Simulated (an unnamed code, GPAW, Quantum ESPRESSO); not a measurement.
# Bands by layer and vacuum level of monolayer H-WTe2, part 4 of 8

How far below the vacuum do the levels of monolayer H-WTe2 lie, and where along the normal do they sit?

unnamed code, Quantum ESPRESSO 7.5 and GPAW 26.7.0; DFT, LDA, plane-wave PAW, default files, scalar-relativistic (the session's first sound run).

So far. Step 4 (Bands by layer): The largest force component on a free atom is 0.124 eV/Å. The relaxation held a dispersion term that this run leaves out, so the two needn't agree; the term doesn't enter the levels.

## Step 7: The same cell in Quantum ESPRESSO

This step: DFT, LDA, plane waves, ultrasoft GBRV pseudopotentials, scalar-relativistic (Quantum ESPRESSO 7.5).

The main run's cell is run in Quantum ESPRESSO, with other potentials, to see which digits hang on the program.

File scf.in:

```
&control
  calculation = 'scf'
  prefix = 'pes'
  outdir = './tmp'
  pseudo_dir = './pp'
  tprnfor = .true.
/
&system
  ibrav = 0
  nat = 3
  ntyp = 2
  ecutwfc = 40.0
  ecutrho = 200.0
  occupations = 'smearing'
  nbnd = 21
  smearing = 'fd'
  degauss = 0.00147
/
&electrons
  conv_thr = 1.8e-08
  mixing_beta = 0.3
  electron_maxstep = 120
  mixing_mode = 'local-TF'
/
ATOMIC_SPECIES
Te 127.6000 te_lda_v1.uspp.F.UPF
W 183.8400 w_lda_v1.2.uspp.F.UPF
CELL_PARAMETERS angstrom
 3.560595159 0.000000000 0.000000000
 -1.780297580 3.083565860 0.000000000
 0.000000000 0.000000000 18.586573576
ATOMIC_POSITIONS crystal
Te 0.333333333 0.666666667 0.594593096
W 0.000000000 -0.000000000 0.500000000
Te 0.333333333 0.666666667 0.405406904
K_POINTS automatic
12 12 1 0 0 0
```

On the command line:

```console
$ OMP_NUM_THREADS=1 mpirun -n 4 pw.x -nk 4 -in scf.in > scf.out
```

The log of the run:

```text
Program PWSCF v.7.5 starts

     This program is part of the open-source Quantum ESPRESSO suite
     for quantum simulation of materials; please cite
         "P. Giannozzi et al., J. Phys.:Condens. Matter 21 395502 (2009);
         "P. Giannozzi et al., J. Phys.:Condens. Matter 29 465901 (2017);
         "P. Giannozzi et al., J. Chem. Phys. 152 154105 (2020);
          URL
     in publications or presentations arising from this work. More details at

     Parallel version (MPI & OpenMP), running on       4 processor cores
     Number of MPI processes:                 4
     Threads/MPI process:                     1

     MPI processes distributed on     1 nodes
     256450 MiB available memory on the printing compute node when the environment starts

     Current dimensions of program PWSCF are:
     Max number of different atomic species (ntypx) = 10
     Max number of k-points (npk) =  40000
     Max angular momentum in pseudopotentials (lmaxx) =  4
     Message from routine setup:
     using ibrav=0 with symmetry is DISCOURAGED, use correct ibrav instead

     K-points division:     npool     =       4
     Subspace diagonalization in iterative solution of the eigenvalue problem:
     a serial algorithm will be used

     G-vector sticks info
     --------------------
     sticks:   dense  smooth     PW     G-vecs:    dense   smooth      PW
     Sum         637     499    151                65763    47187    7847

     Using Slab Decomposition

     bravais-lattice index     =            0
     lattice parameter (alat)  =       6.7285  a.u.
     unit-cell volume          =    1377.1199 (a.u.)^3
     number of atoms/cell      =            3
     number of atomic types    =            2
     number of electrons       =        26.00
     number of Kohn-Sham states=           21
     kinetic-energy cutoff     =      40.0000  Ry
     charge density cutoff     =     200.0000  Ry
     scf convergence threshold =      1.8E-08
     mixing beta               =       0.3000
     number of iterations used =            8  local-TF  mixing
     Exchange-correlation= SLA  PZ   NOGX NOGC
                           (   1   1   0   0   0   0   0)

     celldm(1)=   6.728550  celldm(2)=   0.000000  celldm(3)=   0.000000
     celldm(4)=   0.000000  celldm(5)=   0.000000  celldm(6)=   0.000000

     crystal axes: (cart. coord. in units of alat)
               a(1) = (   1.000000   0.000000   0.000000 )
               a(2) = (  -0.500000   0.866025   0.000000 )
               a(3) = (   0.000000   0.000000   5.220075 )

     reciprocal axes: (cart. coord. in units 2 pi/alat)
               b(1) = (  1.000000  0.577350 -0.000000 )
               b(2) = (  0.000000  1.154701  0.000000 )
               b(3) = (  0.000000 -0.000000  0.191568 )

     PseudoPot. # 1 for Te read from file:
     ./pp/te_lda_v1.uspp.F.UPF
     Pseudo is Ultrasoft + core correction, Zval =  6.0
     Generated by new atomic code, or converted to UPF format
     Using radial grid of  891 points,  5 beta functions with:
                l(1) =   0
                l(2) =   0
                l(3) =   1
                l(4) =   1
                l(5) =   2
     Q(r) pseudized with  6 coefficients,  rinner =    1.800   1.800   1.800
                                                       1.800   1.800

     PseudoPot. # 2 for W  read from file:
     ./pp/w_lda_v1.2.uspp.F.UPF
     Pseudo is Ultrasoft + core correction, Zval = 14.0
     Generated by new atomic code, or converted to UPF format
     Using radial grid of  923 points,  8 beta functions with:
                l(1) =   0
                l(2) =   0
                l(3) =   0
                l(4) =   1
                l(5) =   1
                l(6) =   2
                l(7) =   2
                l(8) =   3
     Q(r) pseudized with  6 coefficients,  rinner =    1.350   1.350   1.350
                                                       1.350   1.350   1.350
                                                       1.350

     atomic species   valence    mass     pseudopotential
     Te                6.00   127.60000     Te( 1.00)
     W                14.00   183.84000     W ( 1.00)

     12 Sym. Ops. (no inversion) found

   Cartesian axes

     site n.     atom                  positions (alat units)
         1        Te     tau(   1) = (  -0.0000000   0.5773503   3.1038205  )
         2        W      tau(   2) = (   0.0000000   0.0000000   2.6100375  )
         3        Te     tau(   3) = (  -0.0000000   0.5773503   2.1162544  )

     number of k points=    19  Fermi-Dirac smearing, width (Ry)=  0.0015
                       cart. coord. in units 2pi/alat
        k(    1) = (   0.0000000   0.0000000   0.0000000), wk =   0.0138889
        k(    2) = (   0.0000000   0.0962250   0.0000000), wk =   0.0833333
        k(    3) = (   0.0000000   0.1924501   0.0000000), wk =   0.0833333
        k(    4) = (   0.0000000   0.2886751   0.0000000), wk =   0.0833333
        k(    5) = (   0.0000000   0.3849002   0.0000000), wk =   0.0833333
        k(    6) = (   0.0000000   0.4811252   0.0000000), wk =   0.0833333
        k(    7) = (   0.0000000  -0.5773503   0.0000000), wk =   0.0416667
        k(    8) = (   0.0833333   0.1443376   0.0000000), wk =   0.0833333
        k(    9) = (   0.0833333   0.2405626   0.0000000), wk =   0.1666667
        k(   10) = (   0.0833333   0.3367877   0.0000000), wk =   0.1666667
        k(   11) = (   0.0833333   0.4330127   0.0000000), wk =   0.1666667
        k(   12) = (   0.0833333   0.5292377   0.0000000), wk =   0.1666667
        k(   13) = (   0.1666667   0.2886751   0.0000000), wk =   0.0833333
        k(   14) = (   0.1666667   0.3849002   0.0000000), wk =   0.1666667
        k(   15) = (   0.1666667   0.4811252   0.0000000), wk =   0.1666667
        k(   16) = (   0.1666667   0.5773503   0.0000000), wk =   0.0833333
        k(   17) = (   0.2500000   0.4330127   0.0000000), wk =   0.0833333
        k(   18) = (   0.2500000   0.5292377   0.0000000), wk =   0.1666667
        k(   19) = (   0.3333333   0.5773503   0.0000000), wk =   0.0277778

     Dense  grid:    65763 G-vectors     FFT dimensions: (  32,  32, 160)

     Smooth grid:    47187 G-vectors     FFT dimensions: (  27,  27, 144)

     Initial potential from superposition of free atoms

     starting charge      25.8994, renormalised to      26.0000

     negative rho (up, down):  6.358E-02 0.000E+00
     Starting wfcs are   21 randomized atomic wfcs

[...]
Davidson diagonalization with overlap
     ethr =  1.48E-06,  avg # of iterations =  5.3

     negative rho (up, down):  6.573E-02 0.000E+00

     total energy              =    -212.30897188 Ry
     estimated scf accuracy    <       0.00020214 Ry

     iteration #  9     ecut=    40.00 Ry     beta= 0.30
     Davidson diagonalization with overlap
     ethr =  7.77E-07,  avg # of iterations =  1.7

     negative rho (up, down):  6.686E-02 0.000E+00

     total energy              =    -212.30906191 Ry
     estimated scf accuracy    <       0.00009505 Ry

     iteration # 10     ecut=    40.00 Ry     beta= 0.30
     Davidson diagonalization with overlap
     ethr =  3.66E-07,  avg # of iterations =  4.9

     negative rho (up, down):  6.661E-02 0.000E+00

     total energy              =    -212.30907145 Ry
     estimated scf accuracy    <       0.00000632 Ry

     iteration # 11     ecut=    40.00 Ry     beta= 0.30
     Davidson diagonalization with overlap
     ethr =  2.43E-08,  avg # of iterations =  2.2

     negative rho (up, down):  6.650E-02 0.000E+00

     total energy              =    -212.30907660 Ry
     estimated scf accuracy    <       0.00000161 Ry

     iteration # 12     ecut=    40.00 Ry     beta= 0.30
     Davidson diagonalization with overlap
     ethr =  6.20E-09,  avg # of iterations =  2.3

     negative rho (up, down):  6.651E-02 0.000E+00

     total energy              =    -212.30907681 Ry
     estimated scf accuracy    <       0.00000006 Ry

     iteration # 13     ecut=    40.00 Ry     beta= 0.30
     Davidson diagonalization with overlap
     ethr =  2.39E-10,  avg # of iterations =  3.9

     negative rho (up, down):  6.650E-02 0.000E+00

     total energy              =    -212.30907683 Ry
     estimated scf accuracy    <       0.00000004 Ry

     iteration # 14     ecut=    40.00 Ry     beta= 0.30
     Davidson diagonalization with overlap
     ethr =  1.43E-10,  avg # of iterations =  2.1

     negative rho (up, down):  6.650E-02 0.000E+00

     End of self-consistent calculation

          k = 0.0000 0.0000 0.0000 (  5891 PWs)   bands (ev):

   -73.4108 -37.6064 -37.5776 -37.5776 -12.6736 -11.3543  -5.1003  -1.5305
    -1.5305  -1.2778  -0.5420  -0.5420   0.1570   3.5761   3.5761   3.8996
     3.8996   4.5663   5.1337   5.4870   6.2919

          k = 0.0000 0.0962 0.0000 (  5893 PWs)   bands (ev):

   -73.4106 -37.6052 -37.5843 -37.5791 -12.5738 -11.2932  -4.9866  -1.7973
    -1.5080  -1.4472  -0.6901  -0.4482   0.1343   3.2371   3.3265   3.6966
     3.7133   4.8152   5.2520   5.7339   6.6193

          k = 0.0000 0.1925 0.0000 (  5874 PWs)   bands (ev):

   -73.4100 -37.6023 -37.6015 -37.5832 -12.2842 -11.1166  -4.6653  -2.4757
    -1.9970  -1.2118  -1.0436  -0.4813  -0.0023   2.5703   2.8520   3.2402
     4.0172   5.1428   5.5858   6.0900   7.2828

          k = 0.0000 0.2887 0.0000 (  5862 PWs)   bands (ev):

   -73.4092 -37.6270 -37.5963 -37.5891 -11.8378 -10.8482  -4.2391  -3.3167
    -2.6569  -1.4456  -0.8718  -0.7443  -0.3297   2.2011   2.7662   2.9623
     4.3074   5.5228   6.0872   6.3663   6.9561

          k = 0.0000 0.3849 0.0000 (  5880 PWs)   bands (ev):

   -73.4084 -37.6520 -37.5952 -37.5913 -11.3041 -10.5374  -4.4732  -3.5138
    -3.3977  -1.7872  -0.9831  -0.6128  -0.5118   2.2074   2.4132   3.3926
     4.4950   5.2103   6.2172   6.4582   7.2163

          k = 0.0000 0.4811 0.0000 (  5900 PWs)   bands (ev):

   -73.4078 -37.6702 -37.5998 -37.5876 -10.8214 -10.2715  -5.1843  -3.9925
    -3.2415  -2.0103  -1.1051  -0.5649  -0.2417   2.2290   2.3624   3.8206
     4.0273   4.5843   6.2678   6.6527   7.4834

          k = 0.0000-0.5774 0.0000 (  5910 PWs)   bands (ev):

   -73.4076 -37.6770 -37.6013 -37.5864 -10.6130 -10.1632  -5.4865  -4.2217
    -3.1598  -2.0874  -1.1394  -0.4237  -0.1439   2.1808   2.4947   3.4179
     3.9913   4.6088   6.2167   6.9516   7.4591

          k = 0.0833 0.1443 0.0000 (  5867 PWs)   bands (ev):

   -73.4102 -37.6025 -37.5961 -37.5823 -12.3789 -11.1742  -4.7679  -2.2552
    -1.8175  -1.3042  -1.0542  -0.3420   0.0579   2.7820   2.8664   3.2878
     3.9433   5.0680   5.4817   6.0242   7.2326

          k = 0.0833 0.2406 0.0000 (  5872 PWs)   bands (ev):

[...]
4.2259   5.4563   5.9169   6.4167   7.4182

          k = 0.0833 0.3368 0.0000 (  5889 PWs)   bands (ev):

[...]
4.4022   5.8749   6.3173   6.4655   7.0344

          k = 0.0833 0.4330 0.0000 (  5886 PWs)   bands (ev):

[...]
4.4159   4.8740   6.5672   6.7848   7.6368

          k = 0.0833 0.5292 0.0000 (  5893 PWs)   bands (ev):

[...]
3.8678   4.2580   6.9296   7.1133   7.6605

          k = 0.1667 0.2887 0.0000 (  5883 PWs)   bands (ev):

[...]
4.3846   5.9457   6.4283   6.8945   7.0119

          k = 0.1667 0.3849 0.0000 (  5877 PWs)   bands (ev):

[...]
4.4597   5.8645   6.5887   6.9732   7.5881

          k = 0.1667 0.4811 0.0000 (  5884 PWs)   bands (ev):

[...]
4.5097   4.7504   7.1833   7.3135   7.6003

          k = 0.1667 0.5774 0.0000 (  5886 PWs)   bands (ev):

   -73.4074 -37.6691 -37.6162 -37.5850 -10.4724 -10.0683  -5.1579  -4.2256
    -3.0830  -2.4310  -1.9951  -1.1361   0.1741   1.9898   2.7810   3.2648
     4.1583   4.5310   7.2733   7.4656   7.8806

          k = 0.2500 0.4330 0.0000 (  5885 PWs)   bands (ev):

   -73.4076 -37.6586 -37.6193 -37.5864 -10.6711 -10.1684  -4.6550  -3.9184
    -3.0785  -2.5826  -2.4887  -0.9494   0.0755   2.1151   2.4167   2.8760
     4.6547   5.3852   6.6856   7.3960   7.4149

          k = 0.2500 0.5292 0.0000 (  5896 PWs)   bands (ev):

   -73.4073 -37.6602 -37.6292 -37.5845 -10.3906 -10.0112  -4.7878  -4.2311
    -3.2106  -2.6731  -2.5947  -1.1663   0.2957   1.7449   2.8400   3.0171
     4.7694   4.8853   6.1528   7.5891   8.2332

          k = 0.3333 0.5774 0.0000 (  5907 PWs)   bands (ev):

   -73.4072 -37.6534 -37.6402 -37.5839 -10.2890  -9.9505  -4.5667  -4.3175
    -3.6228  -2.7279  -2.6307  -1.2475   0.5015   1.4408   2.7122   3.3918
     4.9294   5.0943   5.4300   7.6934   8.8589

     the Fermi energy is     0.9857 ev

!    total energy              =    -212.30907684 Ry
     estimated scf accuracy    <          6.7E-09 Ry
     smearing contrib. (-TS)   =      -0.00000000 Ry
     internal energy E=F+TS    =    -212.30907684 Ry

     The total energy is F=E-TS. E is the sum of the following terms:
     one-electron contribution =    -762.69081128 Ry
     hartree contribution      =     381.97740213 Ry
     xc contribution           =     -69.96477463 Ry
     ewald contribution        =     238.36910694 Ry

     convergence has been achieved in  14 iterations

     negative rho (up, down):  6.650E-02 0.000E+00

     Forces acting on atoms (cartesian axes, Ry/au):

     atom    1 type  1   force =    -0.00000000   -0.00000000    0.01192374
     atom    2 type  2   force =     0.00000000    0.00000000    0.00000000
     atom    3 type  1   force =     0.00000000   -0.00000000   -0.01192374

     Total force =     0.016863     Total SCF correction =     0.000048

     XML data file, charge density, pseudopotentials, collected wavefunctions

     Called by init_run:

     Called by electrons:

     Called by c_bands:

     Called by *egterg:

     Called by h_psi:

     General routines

     Parallel routines

=------------------------------------------------------------------------------=
   JOB DONE.
=------------------------------------------------------------------------------=
```

This step gave:

```
free energy       : -2888.6121 eV
Fermi energy      : 0.9857 eV
gap on the k-mesh : 0.9394 eV
```

## Step 8: Quantum ESPRESSO: planar potential

pp.x writes the bare plus Hartree potential and average.x takes its planar mean, whose flat part in the vacuum is the vacuum level.

File pp.in:

```
&inputpp
  prefix = 'pes'
  outdir = './tmp'
  filplot = 'v.dat'
  plot_num = 11
/
```

File average.in:

```
1
v.dat
1.0
400
3
3.779
```

On the command line:

```console
$ OMP_NUM_THREADS=1 pp.x -in pp.in > pp.out
$ OMP_NUM_THREADS=1 average.x < average.in > average.out
```

The log of the run:

```text
[banner, memory and clock lines left out]
Program POST-PROC v.7.5 starts

          URL

     ./tmp/pes.save/

     IMPORTANT: XC functional enforced from input :
     Exchange-correlation= PZ
                           (   1   1   0   0   0   0   0)
     Any further DFT definition will be discarded
     Please, verify this is what you really want

     G-vector sticks info

     negative rho (up, down):  6.650E-02 0.000E+00

     Calling punch_plot, plot_num =  11
     Writing data to file  v.dat
     Message from routine chdens:
     namelist plot not found or invalid, exiting
```

This step gave:

```
ionisation potential, upper face                                    : 5.045 eV
upper vacuum level less the lowest empty level (Kohn–Sham affinity) : 4.106 eV
ionisation potential, lower face                                    : 5.045 eV
```

From the valence-band maximum. Planar mean, electrostatic potential against z:

```tsv
z (Å)	planar mean, electrostatic potential (eV)
0	5.04
1	5.04
2	5.04
3	5.04
4	5.04
5	4.99
6	4.14
7	9.18
8	10.6
9	-8.03
10	-5.19
11	21.3
12	1.12
13	4.76
14	5.03
15	5.04
16	5.04
17	5.04
18	5.04
```

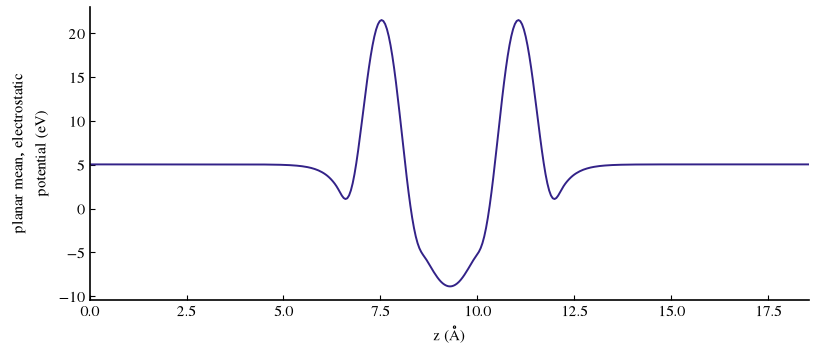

Planar mean, electrostatic potential, plotted against z.

(Part 4 of 8 ends here.)

[Logs are printed without paths, hosts, clocks, repeated set-up lines and the standing remarks that a program may print on its own settings, such as how far it seeks lower states.]

[Hosts, paths, dates, database ids (printed as entryN), source tags and the programs' standing remarks are cut or masked in the printed files.]

[Maps of the electrostatic potential energy from the unnamed code leave out the sawtooth potential of an applied field or a dipole correction, so their vacuum need not be flat; work functions include it.]
